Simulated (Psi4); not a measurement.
# OH (SMILES [OH]) at UDSD-PBEP86/aug-cc-pVTZ (density fitting for correlation)

Aim: the vertical doublet–quartet gap of OH at UDSD-PBEP86/aug-cc-pVTZ (density fitting for correlation), from 2 runs. 

Program for the calculation: Psi4 1.11.

**Experimental background.**

The best established values for the free radical concern the A ²Σ⁺–X ²Π transition. Comb-referenced laser-induced fluorescence on a cold molecular beam puts the v = 0 origin of A at 971954529.2 MHz for ¹⁶OH and at 973940524.8 MHz for ¹⁶OD, the latter with errors of 0.021 and 0.062 MHz [1]. These are origins of an effective Hamiltonian written in N². The stretch is softer in A than in X, so zero-point energy lowers the origin by roughly 280 cm⁻¹ in OH and 200 cm⁻¹ in OD relative to the difference between the potential minima.

For OD, a fit to earlier term values gives 32528.873 cm⁻¹, counted from the lowest X level [2]. This is about 42 cm⁻¹ above the beam value because the zero of energy differs.

The rotational constants of A (v = 0) are 508601.5809 ± 0.0053 MHz for OH and 271124.841 ± 0.013 MHz for OD [1]. For X (v = 0), a global fit from earlier work gives 555661.4693 and 296158.6891 MHz [1], while another set based on earlier data has 18.5504 and 9.8831 cm⁻¹ [2]. The two OH values differ by about 0.016 cm⁻¹, probably through the form of the Hamiltonian. The spin-orbit constant of X in OH, also from earlier data, is −139.0746 cm⁻¹ [2].

Hyperfine constants of A (v = 0) come from fits that join the beam lines to earlier splittings. For the proton, b_F is 772.077 ± 0.026 MHz and c is 161.732 ± 0.068 MHz; for the deuteron they are 118.468 ± 0.020 and 24.863 ± 0.056 MHz, with eQq₀ = 0.277 ± 0.026 MHz [1]. The ratios of H to D, near 6.5, are those expected from the nuclear moments.

The D ²Σ⁻ state was measured by vacuum-ultraviolet Fourier-transform absorption in discharges through water vapour and helium. Counted from the lowest X level, its v = 0 and v = 1 origins are 81798.3457 ± 0.0084 and 84361.745 ± 0.033 cm⁻¹ in OH, and 81904.8700 ± 0.0092 and 83813.5024 ± 0.0059 cm⁻¹ in OD [2]. The vibrational intervals are thus 2563.40 and 1908.63 cm⁻¹. In OD, B is 8.22893 ± 0.00045 cm⁻¹ for v = 0 and 8.0568 ± 0.0059 cm⁻¹ for v = 1 [2].

Matrix values are less direct. The OH stretch lies at 3548.5 cm⁻¹ in irradiated, carbon-doped solid argon at 10 K [4]. A harmonic frequency for the free radical should be roughly 190 cm⁻¹ higher, mostly through anharmonicity, with some 20 cm⁻¹ due to the matrix. In solid neon at 7 K, OH from photolysed trace water shows sharp lines at 308 and 283 nm [3], which match the 0–0 and 1–0 bands of A–X.

The most doubtful value for structural comparison is B = 15.201 ± 0.014 cm⁻¹ for D (v = 0) in OH, a locally perturbed level fitted with higher-order terms [2]. It is about two per cent below what mass scaling from OD gives.

Sources

[1] "Precision spectra of $A\, ^2\Sigma^+,v'=0 \leftarrow X\, ^2\Pi_{3/2},v''=0,J''=3/2$ transitions in $^{16}$OH and $^{16}$OD" (2018, arXiv:1805.10194)
[2] "High-resolution one-photon absorption spectroscopy of the $D\,{}^2\Sigma^- \leftarrow X\,{}^2\Pi$ system of radical OH and OD" (2017, arXiv:1709.02509)
[3] "Can neutral and ionized PAHs be carriers of the UV extinction bump and the diffuse interstellar bands?" (2011, arXiv:1108.2972)
[4] "Laboratory experiments on the low temperature formation of carbonaceous grains in the ISM" (2017, arXiv:1710.08445)

This is context; the session makes no direct comparison.

### 1 The system as given

OH: 2 atoms, total charge 0, spin state doublet. SMILES: `[OH]`. Geometry: relaxed at PBE0-D4/def2-TZVP.

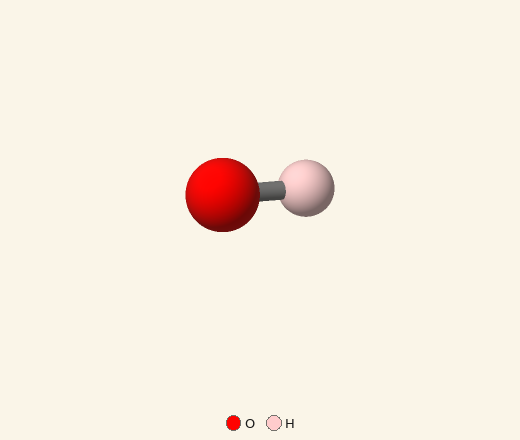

Viewed from a chosen angle; oxygen red, hydrogen pink.

### 2 The energy at UDSD-PBEP86/aug-cc-pVTZ (density fitting for correlation)

File ho.xyz:

```xyz
2
HO
O      0.415880    -0.133150     0.214550
H     -0.415880     0.133150    -0.214550
```

File run.py:

```python
import psi4

psi4.set_memory(2200000000)
psi4.set_num_threads(1)
psi4.set_output_file('output.dat', False)

with open('ho.xyz') as f:
    atoms = ''.join(f.readlines()[2:])
m = psi4.geometry('0 2\n' + atoms + 'symmetry c1\nno_reorient\nno_com')

options = {'reference': 'uks', 'puream': True, 'e_convergence': 1e-09, 'd_convergence': 1e-08, 'scf_type': 'pk', 'dft_radial_points': 99, 'dft_spherical_points': 590, 'num_frozen_docc': 1, 'maxiter': 100}
psi4.set_options(options)

e_tot, wfn = psi4.energy('dsd-pbep86/aug-cc-pVTZ', return_wfn=True)
print(f'total energy {e_tot:.8f} hartree = {e_tot * 27.211386:.5f} eV')
for k, v in sorted(psi4.core.scalar_variables().items()):
    print(f'{k:45s} {v:18.10f}')
```

The run is started by

```bash
$ python run.py
```

output.dat, cut to the lines that bear on the results:

```text
[...]
  Running in c1 symmetry.
[...]
  Nuclear repulsion =    4.350574239688279
[...]
  Multiplicity = 2
[...]
  Nalpha       = 5
  Nbeta        = 4
[...]
    Number of basis functions: 69
[...]
   @UKS iter   1:   -75.52431773921090   -6.24712e-01   3.67299e-03 DIIS/ADIIS
[...]
   @UKS iter  11:   -75.55062991436128   -1.15108e-12   1.62748e-09 DIIS
[...]
   @S^2 Observed:                7.550260991E-01
[...]
    Orbital Energies [Eh]
    ---------------------
    Alpha Occupied:
       1A    -20.140936     2A     -1.266588     3A     -0.617088
       4A     -0.580341     5A     -0.491131
    Alpha Virtual:
       6A      0.017940     7A      0.117989     8A      0.134969
       9A      0.143408    10A      0.159363    11A      0.236309
      12A      0.246832    13A      0.252316    14A      0.388453
      15A      0.579316    16A      0.586579    17A      0.596452
      18A      0.668393    19A      0.682030    20A      0.797123
      21A      0.824910    22A      0.825534    23A      0.869128
      24A      0.893240    25A      0.894126    26A      0.927809
[...]
  @UKS Final Energy:   -75.55062991436128
   => Energetics <=
    Nuclear Repulsion Energy =              4.3505742396882789
    One-Electron Energy =                -112.6206957265960540
    Two-Electron Energy =                  35.2437690946767290
    DFT Exchange-Correlation Energy =      -2.5242775221302391
    Empirical Dispersion Energy =           0.0000000000000000
    VV10 Nonlocal Energy =                  0.0000000000000000
    Total Energy =                        -75.5506299143612807
[...]
 Multipole Moments:
 ------------------------------------------------------------------------------------
     Multipole            Electronic (a.u.)      Nuclear  (a.u.)        Total (a.u.)
 ------------------------------------------------------------------------------------
 L = 1.  Multiply by 2.5417464519 to convert [e a0] to [Debye]
 Dipole X            :         -6.0828750            5.5012951           -0.5815799
 Dipole Y            :          1.9475205           -1.7613192            0.1862012
 Dipole Z            :         -3.1381188            2.8380852           -0.3000336
 Magnitude           :                                                    0.6803868
[...]
```

On the terminal:

```text
total energy -75.65749948 hartree = -2058.74542 eV
CURRENT ENERGY                                    -75.6574994752
CURRENT REFERENCE ENERGY                          -75.5506299144
DD SOLVATION ENERGY                                 0.0000000000
DFT FUNCTIONAL TOTAL ENERGY                       -75.5506299144
DFT TOTAL ENERGY                                  -75.6574994752
DFT VV10 ENERGY                                     0.0000000000
DFT XC ENERGY                                      -2.5242775221
DOUBLE-HYBRID CORRECTION ENERGY                    -0.1068695608
DSD-PBEP86 DOUBLE-HYBRID CORRECTION ENERGY         -0.1068695608
DSD-PBEP86 TOTAL ENERGY                           -75.6574994752
GRID ELECTRONS ALPHA                                5.0000000013
GRID ELECTRONS BETA                                 4.0000000017
GRID ELECTRONS TOTAL                                9.0000000030
NUCLEAR REPULSION ENERGY                            4.3505742397
ONE-ELECTRON ENERGY                              -112.6206957266
PCM POLARIZATION ENERGY                             0.0000000000
PE ENERGY                                           0.0000000000
SCF ITERATION ENERGY                              -75.5506299144
SCF ITERATIONS                                     11.0000000000
SCF TOTAL ENERGY                                  -75.5506299144
TWO-ELECTRON ENERGY                                35.2437690947
XC GRID RADIAL POINTS                              99.0000000000
XC GRID SPHERICAL POINTS                          590.0000000000
XC GRID TOTAL POINTS                           114715.0000000000
```

Run time: 4.2 s. Hardware: 1 thread of Intel Xeon 6975P-C (Granite Rapids), shared host; peak memory 0.49 GiB.

### 3 The quartet

File run_ase.py:

```python
import numpy as np
from ase.calculators.psi4 import Psi4
from ase import Atoms

a = Atoms(['O', 'H'], positions=[
    [0.415880, -0.133150, 0.214550],
    [-0.415880, 0.133150, -0.214550],
])
calc = Psi4(atoms=a, method='dsd-pbep86', basis='aug-cc-pVTZ', memory='2200MB', num_threads=1, charge=0, multiplicity=4, label='psi4-calc', reference='uks')
calc.psi4.set_options({'puream': True, 'e_convergence': 1e-09, 'd_convergence': 1e-08, 'scf_type': 'pk', 'dft_radial_points': 99, 'dft_spherical_points': 590, 'num_frozen_docc': 1, 'maxiter': 100})
a.calc = calc

print(f'energy: {a.get_potential_energy():.6f} eV')
```

The run is started by

```bash
$ python run_ase.py
```

psi4-calc.dat, cut to the lines that bear on the results:

```text
[...]
  Running in c1 symmetry.
[...]
  Nuclear repulsion =    4.350574239688279
[...]
  Multiplicity = 4
[...]
  Nalpha       = 6
  Nbeta        = 3
[...]
    Number of basis functions: 69
[...]
   @UKS iter   1:   -75.24755043757901   -3.47945e-01   4.38715e-03 DIIS/ADIIS
[...]
   @UKS iter  11:   -75.30333232856006   -2.72848e-12   3.26389e-09 DIIS
[...]
   @S^2 Observed:                3.756536810E+00
[...]
    Orbital Energies [Eh]
    ---------------------
    Alpha Occupied:
       1A    -20.438583     2A     -1.555715     3A     -0.860831
       4A     -0.837360     5A     -0.837360     6A     -0.173726
    Alpha Virtual:
       7A      0.048514     8A      0.073536     9A      0.073536
      10A      0.094471    11A      0.174807    12A      0.205965
      13A      0.205965    14A      0.324360    15A      0.482467
      16A      0.482467    17A      0.505691    18A      0.586825
      19A      0.586825    20A      0.684549    21A      0.684549
      22A      0.730954    23A      0.755225    24A      0.841585
      25A      0.841585    26A      0.877150    27A      0.877150
[...]
  @UKS Final Energy:   -75.30333232856006
   => Energetics <=
    Nuclear Repulsion Energy =              4.3505742396882789
    One-Electron Energy =                -110.4370033446444950
    Two-Electron Energy =                  33.2603556018652995
    DFT Exchange-Correlation Energy =      -2.4772588254691548
    Empirical Dispersion Energy =           0.0000000000000000
    VV10 Nonlocal Energy =                  0.0000000000000000
    Total Energy =                        -75.3033323285600602
[...]
 Multipole Moments:
 ------------------------------------------------------------------------------------
     Multipole            Electronic (a.u.)      Nuclear  (a.u.)        Total (a.u.)
 ------------------------------------------------------------------------------------
 L = 1.  Multiply by 2.5417464519 to convert [e a0] to [Debye]
 Dipole X            :          1.7990894           -0.7332936            1.0657958
 Dipole Y            :         -0.5760045            0.2347746           -0.3412299
 Dipole Z            :          0.9281394           -0.3783018            0.5498376
 Magnitude           :                                                    1.2468680
[...]
```

On the terminal:

```text
energy: -2051.271173 eV
```

Run time: 4.2 s. Hardware: 1 thread of Intel Xeon 6975P-C (Granite Rapids), shared host; peak memory 0.51 GiB.

### 4 Outcome

At UDSD-PBEP86/aug-cc-pVTZ (density fitting for correlation), 1 core orbital frozen:

| quantity | value |
| --- | --- |
| doublet: total energy | -75.65750 Eh |
| doublet: HOMO energy (SCF part's orbitals) (highest over α and β) | -12.32 eV |
| doublet: LUMO energy (SCF part's orbitals) (lowest over α and β) | -0.31 eV |
| doublet: ⟨S²⟩ | 0.755 |
| quartet: total energy | -75.38283 Eh |
| quartet: HOMO energy (SCF part's orbitals) (highest over α and β) | -4.73 eV |
| quartet: LUMO energy (SCF part's orbitals) (lowest over α and β) | -4.56 eV |
| quartet: ⟨S²⟩ | 3.757 |
| vertical energy of the quartet above the doublet | 7.474 eV |

What this shows: At this shape the quartet lies 7.47 eV (172 kcal/mol) above the doublet.
